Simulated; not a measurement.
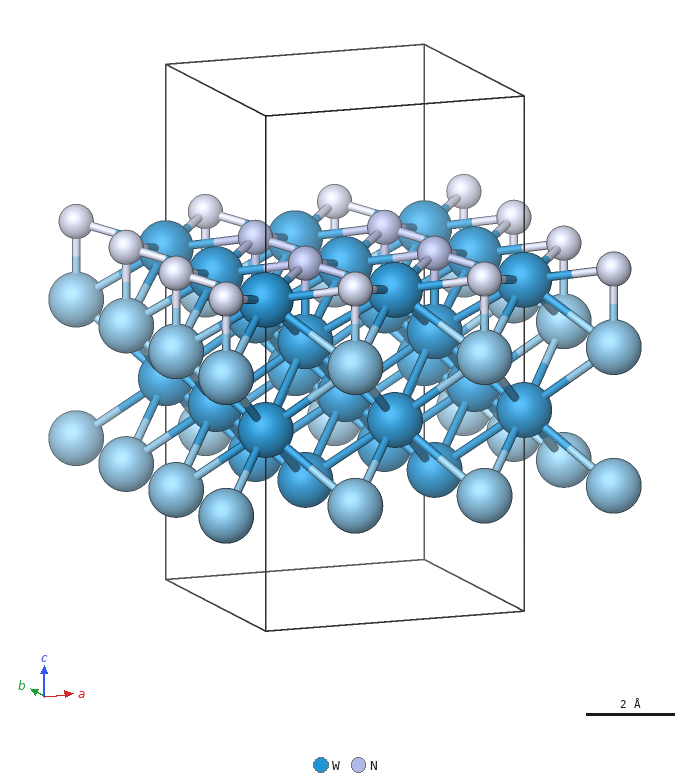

Fig. 1: The structure as given in the input (ball-and-stick view of the 2 × 2 repeat of the cell, with the vacuum cut short, seen slightly off an axis; neighbours outside the cell are drawn fainter). An atom can appear more than once, as a periodic image. Near neighbours in the periodic cell (some may lie outside the picture): W has 4 W at 2.76 Å; W has 8 W at 2.76 to 2.80 Å; W has 1 N at 1.83 Å and 8 W at 2.65 to 2.80 Å; W has 4 N at 2.29 Å and 4 W at 2.65 Å; N has 5 W at 1.83 to 2.29 Å.

# Run report: W4N, geometry relaxation (part 1 of 2)

The run: geometry relaxation of W4N (slab, 5 atoms in the cell). Method and program: DFT PBE, scalar-relativistic, plane waves, PAW, PAW set soft_1, no spin polarisation.

The structure derives from an entry of the Crystallography Open Database. The input holds or restrains some coordinates. Forces given for the steps count only the free coordinates.

## The input
```yaml
crystal:
  lattice:
    - [3.1836991685, 0.0, 0.0]
    - [0.0, 3.1836991685, 0.0]
    - [0.0, 0.0, 20.1425775594]
  atoms:
    - { symbol: W, position: [0.5, 0.5, 0.1985843166] }
    - { symbol: W, position: [0.0, 0.0, 0.2776134071] }
    - { symbol: W, position: [0.5, 0.5, 0.3599451789] }
    - { symbol: W, position: [0.0, 0.0, 0.4290700897] }
    - { symbol: "N", position: [0.5, 0.5, 0.4509143645] }
basis:
  ecutwfc: 420
kpoints:
  mp_grid: { grid: [8, 8, 1] }
hamiltonian:
  xc: pbe
  pseudopotentials: { kind: paw, paw: { folder: soft_1 } }
scf:
  occupations: { method: gaussian, width: 0.1 }
output:
  forces: true
  eigenvalues: true
relax:
  adjacent_minimum: "off"
  f_tol: 0.025
  max_steps: 16
  constraints: [{ sites: [0, 1, 2, 3] }, { sites: [4], fix: xy }]
efield:
  axis: 3
  dipole_correction: true
  ramp_width: 0.04
```

Hardware: 1 thread of Intel Xeon @ 2.50GHz (Skylake/Cascade Lake), 32 GiB of memory available, shared host.

Launch command:
```bash
dft run input.yaml --threads 1 --pin off --max-ram 3072MiB --backend cpu --events-out ev --progress --plain --runs-dir out
```

## The program's output
```
Engine: dft, x86_64-unknown-linux-gnu
Pseudopotentials: kind: paw
Pseudopotential: W, paw, valence charge 14, recommended cutoff 420 eV (normal), [file]
Pseudopotential: N, paw, valence charge 5, recommended cutoff 420 eV (normal), [file]
Functional definition: PBE
  parameter kappa = 0.804
  parameter beta = 0.06672455060314922
  exchange = pbe_x(kappa = kappa, mu = beta*pi^2/3)
  correlation = pbe_c(beta = beta)
Crystal: 5 atoms, lattice volume = 204.164 Å³
Basis set: ecut = 420 eV, 4027 PW (Γ), exchange–correlation on 48×48×270 points (8 copies of the dense FFT grid, shifted against one another)
Bands: 37, of which v1, the nominal top of the filled ones, is band 31 counted from 1 (30 counted from 0)
Symmetry: 8 space group operations
Space group: P4mm (ITA 99), of the structure as read, at distance tolerance 5.9e-5 Å
k-points: 15 of 64
Non-local potential: W, projectors of the file, l = 0: 3, l = 1: 2, l = 2: 2, l = 3: 1
Non-local potential: N, projectors of the file, l = 0: 2, l = 1: 2, l = 2: 1
PAW form: soft (Blöchl's): semilocal exchange-correlation on the pseudo side does not see the compensation charge
PAW one-centre angular grid: W, 590 points (default); XC on 64 Gauss nodes
PAW one-centre angular grid: N, 110 points (default); XC on 64 Gauss nodes
Initial density: superposition of atomic densities (neutral atoms: chi_scale 0, normalization atom)
Initial wavefunctions: pseudopotential atomic-orbital guess
Functional: x = pbe(κ = 0.804, μ = 0.2195149727645171), c = pbe(β = 0.06672455060314922)
SCF iter   1: F=—  HF=-41926.982205 eV  |F-HF|=—  |Δ(HF+E_count)|=         —  Δρ=6.65e-2  dr2=3.22e1  ethr=3.10e-3  p=0.000 e·Å  D=4.37e-7 V/Å  ΔV_dip=-0.00 eV  dr2_dipole=3.50e0  V_vac-E_F(+/−)=6.70/6.70 eV  ⟨swp⟩=8.8  Hψ=2887  notcnv=0
efield: sawtooth ramp at fractional position 0.8047 (placed from the atoms, in the widest stretch of the axis that holds none; the zero of the levels goes with the place), width 0.0400; the density the first Hamiltonian is built on has a dipole p = 0.000 e·Å; the dipole correction subtracts the counter field D = 4.37e-7 V/Å, which shifts the + side's vacuum level by -0.00 eV against the − side's; the planar-averaged density in the ramp window peaks in size at 4.6e-7 e/Å³
preconditioner: auto → LDOS  [metal: Δε(μ)=0.029 eV  Ē_g=6.535 eV  σ=0.100 eV  W_gap=0.16  n_scr=42 (ndim 8)  ℏωp=14.0 eV  f_vac=0.564  D(μ)=6.50/eV (n_scr^D=50)  β→1.0]
SCF iter   2: F=—  HF=-41923.457673 eV  |F-HF|=—  |Δ(HF+E_count)|=    3.52e0  Δρ=2.90e-2  dr2=4.35e0  ethr=3.10e-3  p=-0.009 e·Å  D=-8.07e-3 V/Å  ΔV_dip=0.16 eV  dr2_dipole=2.17e-2  V_vac-E_F(+/−)=3.47/3.31 eV  ⟨swp⟩=4.0  Hψ=1498  notcnv=0  defer=14
SCF iter   3: F=—  HF=-41922.990787 eV  |F-HF|=—  |Δ(HF+E_count)|=   4.67e-1  Δρ=1.21e-2  dr2=6.40e-1  ethr=3.10e-3  p=0.010 e·Å  D=9.00e-3 V/Å  ΔV_dip=-0.18 eV  dr2_dipole=8.05e-4  V_vac-E_F(+/−)=4.28/4.46 eV  ⟨swp⟩=3.1  Hψ=1203  notcnv=0  defer=17
SCF iter   4: F=—  HF=-41922.855663 eV  |F-HF|=—  |Δ(HF+E_count)|=   1.35e-1  Δρ=4.36e-3  dr2=1.53e-1  ethr=1.05e-3  p=0.010 e·Å  D=8.81e-3 V/Å  ΔV_dip=-0.18 eV  dr2_dipole=4.24e-2  V_vac-E_F(+/−)=4.01/4.18 eV  ⟨swp⟩=2.7  Hψ=978  notcnv=0  defer=16
SCF iter   5: F=—  HF=-41922.850756 eV  |F-HF|=—  |Δ(HF+E_count)|=   4.91e-3  Δρ=2.64e-3  dr2=5.85e-2  ethr=2.51e-4  p=0.014 e·Å  D=1.25e-2 V/Å  ΔV_dip=-0.25 eV  dr2_dipole=1.76e-2  V_vac-E_F(+/−)=3.94/4.19 eV  ⟨swp⟩=1.9  Hψ=630  notcnv=0  defer=16
SCF iter   6: F=—  HF=-41922.850454 eV  |F-HF|=—  |Δ(HF+E_count)|=   3.02e-4  Δρ=1.07e-3  dr2=5.73e-3  ethr=9.58e-5  p=0.021 e·Å  D=1.89e-2 V/Å  ΔV_dip=-0.38 eV  dr2_dipole=3.14e-5  V_vac-E_F(+/−)=3.82/4.21 eV  ⟨swp⟩=2.1  Hψ=731  notcnv=0  defer=16
SCF iter   7: F=—  HF=-41922.849326 eV  |F-HF|=—  |Δ(HF+E_count)|=   1.13e-3  Δρ=1.90e-4  dr2=1.25e-4  ethr=9.40e-6  p=0.022 e·Å  D=1.96e-2 V/Å  ΔV_dip=-0.39 eV  dr2_dipole=2.07e-5  V_vac-E_F(+/−)=3.81/4.20 eV  ⟨swp⟩=2.7  Hψ=1016  notcnv=0  defer=15
SCF iter   8: F=—  HF=-41922.849345 eV  |F-HF|=—  |Δ(HF+E_count)|=   1.89e-5  Δρ=6.77e-5  dr2=2.02e-5  ethr=2.05e-7  p=0.022 e·Å  D=1.98e-2 V/Å  ΔV_dip=-0.40 eV  dr2_dipole=3.24e-6  V_vac-E_F(+/−)=3.80/4.20 eV  ⟨swp⟩=2.6  Hψ=901  notcnv=0  defer=15
SCF iter   9: F=-41922.849345 eV  HF=-41922.849347 eV  |F-HF|=2.62e-6  |Δ(HF+E_count)|=   2.70e-6  Δρ=1.98e-5  dr2=3.07e-6  ethr=2.56e-8  p=0.022 e·Å  D=1.99e-2 V/Å  ΔV_dip=-0.40 eV  dr2_dipole=6.50e-7  V_vac-E_F(+/−)=3.80/4.20 eV  ⟨swp⟩=11.9  Hψ=2823  notcnv=0
SCF 1 converged in 9 iterations: F = -41922.849345 eV  dr2 = 3.07e-6
  greatest PAW one-centre occupation: 0.999 electrons in one spin orbital (limit 2), on the W atom at site 2 (counted from 0), in its partial waves of l = 0
relax step   1: F+E_penalty+E_count = -41922.84934475 eV  Δ(F+E_penalty+E_count) = +0.000e0 eV  max|allowed force component| = 4.215e0 eV/Å  Δτ_max = 0.0000 Å  (9 SCF iters, dr2 threshold 1.56e-5 eV, accepted)
Initial density: handed on by an earlier stage of this run
Initial wavefunctions: those handed on with the density
iter 1 solved again at ethr=2.97e-4 eV; its pass at ethr=3.10e-3 eV (dr2=1.81e-1 eV) is discarded
SCF iter   1: F=—  HF=-41923.179734 eV  |F-HF|=—  |Δ(HF+E_count)|=         —  Δρ=7.81e-3  dr2=1.71e-1  ethr=2.97e-4  p=0.022 e·Å  D=1.99e-2 V/Å  ΔV_dip=-0.40 eV  dr2_dipole=3.12e-3  V_vac-E_F(+/−)=3.78/4.18 eV  ⟨swp⟩=1.7  Hψ=1950  notcnv=0  defer=14
efield: sawtooth ramp at fractional position 0.8047 (handed on by an earlier solve), width 0.0400; the density the first Hamiltonian is built on has a dipole p = 0.022 e·Å; the dipole correction subtracts the counter field D = 1.99e-2 V/Å, which shifts the + side's vacuum level by -0.40 eV against the − side's; the planar-averaged density in the ramp window peaks in size at 2.2e-6 e/Å³
preconditioner: auto → LDOS  [metal: Δε(μ)=0.003 eV  Ē_g=5.607 eV  σ=0.100 eV  W_gap=0.02  n_scr=42 (ndim 8)  ℏωp=14.0 eV  f_vac=0.572  D(μ)=6.01/eV (n_scr^D=42)  β→1.0]
SCF iter   2: F=—  HF=-41923.154854 eV  |F-HF|=—  |Δ(HF+E_count)|=   2.49e-2  Δρ=3.82e-3  dr2=2.80e-2  ethr=2.80e-4  p=0.013 e·Å  D=1.11e-2 V/Å  ΔV_dip=-0.22 eV  dr2_dipole=5.72e-5  V_vac-E_F(+/−)=4.00/4.22 eV  ⟨swp⟩=2.9  Hψ=925  notcnv=0  defer=14
SCF iter   3: F=—  HF=-41923.147918 eV  |F-HF|=—  |Δ(HF+E_count)|=   6.94e-3  Δρ=1.09e-3  dr2=6.20e-3  ethr=4.59e-5  p=0.012 e·Å  D=1.06e-2 V/Å  ΔV_dip=-0.21 eV  dr2_dipole=1.16e-4  V_vac-E_F(+/−)=4.01/4.22 eV  ⟨swp⟩=2.7  Hψ=997  notcnv=0  defer=14
SCF iter   4: F=—  HF=-41923.146964 eV  |F-HF|=—  |Δ(HF+E_count)|=   9.54e-4  Δρ=4.48e-4  dr2=1.05e-3  ethr=1.02e-5  p=0.010 e·Å  D=8.60e-3 V/Å  ΔV_dip=-0.17 eV  dr2_dipole=5.07e-8  V_vac-E_F(+/−)=4.06/4.23 eV  ⟨swp⟩=2.3  Hψ=857  notcnv=0  defer=15
SCF iter   5: F=—  HF=-41923.146836 eV  |F-HF|=—  |Δ(HF+E_count)|=   1.28e-4  Δρ=1.89e-4  dr2=1.31e-4  ethr=1.73e-6  p=0.008 e·Å  D=7.20e-3 V/Å  ΔV_dip=-0.14 eV  dr2_dipole=4.62e-8  V_vac-E_F(+/−)=4.09/4.24 eV  ⟨swp⟩=2.1  Hψ=769  notcnv=0  defer=15
SCF iter   6: F=-41923.146819 eV  HF=-41923.146831 eV  |F-HF|=1.20e-5  |Δ(HF+E_count)|=   5.35e-6  Δρ=5.76e-5  dr2=1.67e-5  ethr=1.64e-7  p=0.007 e·Å  D=6.51e-3 V/Å  ΔV_dip=-0.13 eV  dr2_dipole=7.55e-7  V_vac-E_F(+/−)=4.11/4.24 eV  ⟨swp⟩=9.4  Hψ=2758  notcnv=0
SCF 2 converged in 6 iterations: F = -41923.146819 eV  dr2 = 1.67e-5
relax step   2: F+E_penalty+E_count = -41923.14681858 eV  Δ(F+E_penalty+E_count) = -2.975e-1 eV  max|allowed force component| = 1.900e0 eV/Å  Δτ_max = 0.0998 Å  (6 SCF iters, dr2 threshold 1.00e-4 eV, accepted)
SCF iter   1: F=—  HF=-41923.277808 eV  |F-HF|=—  |Δ(HF+E_count)|=         —  Δρ=6.35e-3  dr2=1.37e-1  ethr=2.74e-3  p=0.007 e·Å  D=6.52e-3 V/Å  ΔV_dip=-0.13 eV  dr2_dipole=2.99e-2  V_vac-E_F(+/−)=4.13/4.26 eV  ⟨swp⟩=3.2  Hψ=1196  notcnv=0  defer=10
efield: sawtooth ramp at fractional position 0.8047 (handed on by an earlier solve), width 0.0400; the density the first Hamiltonian is built on has a dipole p = 0.007 e·Å; the dipole correction subtracts the counter field D = 6.52e-3 V/Å, which shifts the + side's vacuum level by -0.13 eV against the − side's; the planar-averaged density in the ramp window peaks in size at 1.2e-6 e/Å³
preconditioner: auto → LDOS  [metal: Δε(μ)=0.032 eV  Ē_g=5.512 eV  σ=0.100 eV  W_gap=0.18  n_scr=42 (ndim 8)  ℏωp=14.0 eV  f_vac=0.571  D(μ)=5.30/eV (n_scr^D=32)  β→1.0]
SCF iter   2: F=—  HF=-41923.256470 eV  |F-HF|=—  |Δ(HF+E_count)|=   2.13e-2  Δρ=3.57e-3  dr2=2.87e-2  ethr=2.25e-4  p=-0.012 e·Å  D=-1.05e-2 V/Å  ΔV_dip=0.21 eV  dr2_dipole=1.46e-3  V_vac-E_F(+/−)=4.46/4.25 eV  ⟨swp⟩=2.9  Hψ=1016  notcnv=0  defer=15
SCF iter   3: F=—  HF=-41923.250860 eV  |F-HF|=—  |Δ(HF+E_count)|=   5.61e-3  Δρ=7.61e-4  dr2=3.32e-3  ethr=4.70e-5  p=-0.011 e·Å  D=-9.51e-3 V/Å  ΔV_dip=0.19 eV  dr2_dipole=8.65e-4  V_vac-E_F(+/−)=4.45/4.25 eV  ⟨swp⟩=2.8  Hψ=902  notcnv=0  defer=15
SCF iter   4: F=—  HF=-41923.250226 eV  |F-HF|=—  |Δ(HF+E_count)|=   6.35e-4  Δρ=2.98e-4  dr2=5.49e-4  ethr=5.44e-6  p=-0.014 e·Å  D=-1.21e-2 V/Å  ΔV_dip=0.24 eV  dr2_dipole=8.73e-5  V_vac-E_F(+/−)=4.50/4.25 eV  ⟨swp⟩=2.8  Hψ=1001  notcnv=0  defer=15
SCF iter   5: F=—  HF=-41923.250161 eV  |F-HF|=—  |Δ(HF+E_count)|=   6.49e-5  Δρ=1.21e-4  dr2=4.68e-5  ethr=1.64e-7  p=-0.015 e·Å  D=-1.32e-2 V/Å  ΔV_dip=0.27 eV  dr2_dipole=2.27e-7  V_vac-E_F(+/−)=4.52/4.25 eV  ⟨swp⟩=10.6  Hψ=3086  notcnv=0
SCF iter   6: F=-41923.250161 eV  HF=-41923.250165 eV  |F-HF|=3.89e-6  |Δ(HF+E_count)|=   4.29e-6  Δρ=2.98e-5  dr2=6.14e-6  ethr=7.67e-8  p=-0.015 e·Å  D=-1.35e-2 V/Å  ΔV_dip=0.27 eV  dr2_dipole=1.09e-7  V_vac-E_F(+/−)=4.53/4.26 eV  ⟨swp⟩=6.2  Hψ=2079  notcnv=0
SCF 3 converged in 6 iterations: F = -41923.250161 eV  dr2 = 6.14e-6
relax step   3: F+E_penalty+E_count = -41923.25016134 eV  Δ(F+E_penalty+E_count) = -1.033e-1 eV  max|allowed force component| = 2.718e-1 eV/Å  Δτ_max = 0.0987 Å  (6 SCF iters, dr2 threshold 1.00e-4 eV, accepted)
SCF iter   1: F=—  HF=-41923.253586 eV  |F-HF|=—  |Δ(HF+E_count)|=         —  Δρ=1.22e-3  dr2=6.98e-3  ethr=9.08e-5  p=-0.015 e·Å  D=-1.35e-2 V/Å  ΔV_dip=0.27 eV  dr2_dipole=2.37e-3  V_vac-E_F(+/−)=4.53/4.26 eV  ⟨swp⟩=2.0  Hψ=1082  notcnv=0  defer=5
efield: sawtooth ramp at fractional position 0.8047 (handed on by an earlier solve), width 0.0400; the density the first Hamiltonian is built on has a dipole p = -0.015 e·Å; the dipole correction subtracts the counter field D = -1.35e-2 V/Å, which shifts the + side's vacuum level by +0.27 eV against the − side's; the planar-averaged density in the ramp window peaks in size at 2.1e-6 e/Å³
preconditioner: auto → LDOS  [metal: Δε(μ)=0.040 eV  Ē_g=5.499 eV  σ=0.100 eV  W_gap=0.22  n_scr=42 (ndim 8)  ℏωp=14.0 eV  f_vac=0.570  D(μ)=5.31/eV (n_scr^D=32)  β→1.0]
SCF iter   2: F=—  HF=-41923.252695 eV  |F-HF|=—  |Δ(HF+E_count)|=   8.91e-4  Δρ=6.69e-4  dr2=9.47e-4  ethr=1.14e-5  p=-0.019 e·Å  D=-1.72e-2 V/Å  ΔV_dip=0.35 eV  dr2_dipole=4.98e-5  V_vac-E_F(+/−)=4.61/4.26 eV  ⟨swp⟩=2.3  Hψ=882  notcnv=0  defer=5
SCF iter   3: F=—  HF=-41923.252718 eV  |F-HF|=—  |Δ(HF+E_count)|=   2.27e-5  Δρ=1.59e-4  dr2=1.29e-4  ethr=1.55e-6  p=-0.019 e·Å  D=-1.71e-2 V/Å  ΔV_dip=0.34 eV  dr2_dipole=3.90e-5  V_vac-E_F(+/−)=4.60/4.26 eV  ⟨swp⟩=3.0  Hψ=943  notcnv=0  defer=5
SCF iter   4: F=—  HF=-41923.252689 eV  |F-HF|=—  |Δ(HF+E_count)|=   2.83e-5  Δρ=4.64e-5  dr2=1.57e-5  ethr=2.11e-7  p=-0.020 e·Å  D=-1.76e-2 V/Å  ΔV_dip=0.35 eV  dr2_dipole=5.10e-6  V_vac-E_F(+/−)=4.61/4.26 eV  ⟨swp⟩=2.6  Hψ=902  notcnv=0  defer=5
SCF iter   5: F=-41923.252687 eV  HF=-41923.252688 eV  |F-HF|=6.23e-7  |Δ(HF+E_count)|=   1.51e-6  Δρ=1.71e-5  dr2=1.34e-6  ethr=7.57e-9  p=-0.020 e·Å  D=-1.78e-2 V/Å  ΔV_dip=0.36 eV  dr2_dipole=1.84e-7  V_vac-E_F(+/−)=4.62/4.26 eV  ⟨swp⟩=10.9  Hψ=2792  notcnv=0
SCF 4 converged in 5 iterations: F = -41923.252687 eV  dr2 = 1.34e-6
relax step   4: F+E_penalty+E_count = -41923.25268719 eV  Δ(F+E_penalty+E_count) = -2.526e-3 eV  max|allowed force component| = 1.432e-2 eV/Å  Δτ_max = 0.0198 Å  (5 SCF iters, dr2 threshold 4.62e-6 eV, accepted)
iter 1 solved again at ethr=2.12e-9 eV; its pass at ethr=3.10e-3 eV (dr2=1.29e-6 eV) is discarded
```
